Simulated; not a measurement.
# Te_O in BiPO₄: formation energy and charge states

Te on an O site (Te_O) in BiPO₄ (P2₁/m), in a supercell of 72 atoms. The total energies were computed with PBEsol. Formation energies are given with chemical potentials of the pure elements. For O that is the O-rich limit. Other conditions shift all charge states alike, by an amount that depends on the compounds of Te too. The solid line is the lowest formation energy, dotted lines continue each charge state, and the slope is the charge.

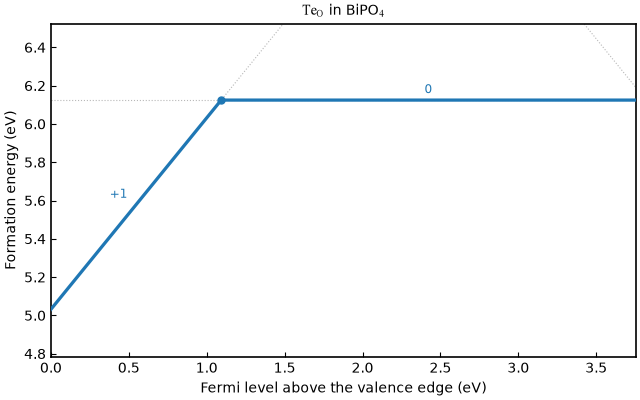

As the Fermi level rises through the gap, the lowest state goes +1 → 0. The transition level is ε(+1/0) = 1.09 eV, counted from the valence edge. ε(0/−1) lies less than 0.2 eV outside the gap, too little to rule it out inside.

```
charge state  formation energy at the valence edge (eV)  at the conduction edge (eV)
          +1                                       5.03                         8.79
           0                                       6.12                         6.12
          −1                                       9.94                         6.19
```

Charge states from +1 to −1 were run. Charged states carry corrections for the periodic images and the potential's zero, of up to 0.42 eV. The gap of 3.75 eV is that of PBEsol, which is as a rule too small; with a hybrid functional levels can move by an eV or more too. The chemical potential of Te is that of the pure element; where a compound with the host's elements holds it more firmly, the true limit is lower, which raises all these energies alike and leaves the levels alone. Whether BiPO₄ takes this structure at room conditions isn't tested here.

Measured cost of this study's runs, whether or not they are used above, all on 4 threads of Arm Neoverse V2, shared host:

| run | level | formula | atoms | charge | k-mesh | cutoff | runs | wall time |
| --- | --- | --- | --- | --- | --- | --- | --- | --- |
| relaxation of atoms | PBEsol, spin-polarised | Bi12TeP12O47 | 72 | -1 | 1×1×1 | 420 eV | 1 | 10 min |
| relaxation of atoms | PBEsol | Bi12TeP12O47 | 72 | 0 | 1×1×1 | 420 eV | 1 | 4.1 min |
| relaxation of atoms | PBEsol, spin-polarised | Bi12TeP12O47 | 72 | +1 | 1×1×1 | 420 eV | 1 | 11 min |
| relaxation of atoms | PBEsol | BiPO4 | 36 | 0 | 1×1×2 | 420 eV | 1 | 9 s |
| SCF and bands | PBEsol | BiPO4 | 12 | 0 | 6×4×6 | 420 eV | 2 | 51 to 54 s each |
| SCF and fields at the nuclei, from a saved state | PBEsol, spin-polarised | Bi12TeP12O47 | 72 | -1 | 2×2×2 | 420 eV | 1 | 4.5 min |
| SCF, from a saved state | PBEsol | Bi12TeP12O47 | 72 | 0 | 2×2×2 | 420 eV | 3 | 1.8 to 2.3 min each |
| SCF and fields at the nuclei, from a saved state | PBEsol, spin-polarised | Bi12TeP12O47 | 72 | +1 | 2×2×2 | 420 eV | 1 | 4 min |
| SCF | PBEsol | BiPO4 | 36 | 0 | 2×2×4 | 420 eV | 1 | 25 s |
| place-levels (post-processing) | PBEsol | Bi12TeP12O47 | 72 | 0 | – | – | 1 | 0.33 s |

Each time is that of one step. Some steps read the files of earlier runs, which need not all be listed here.
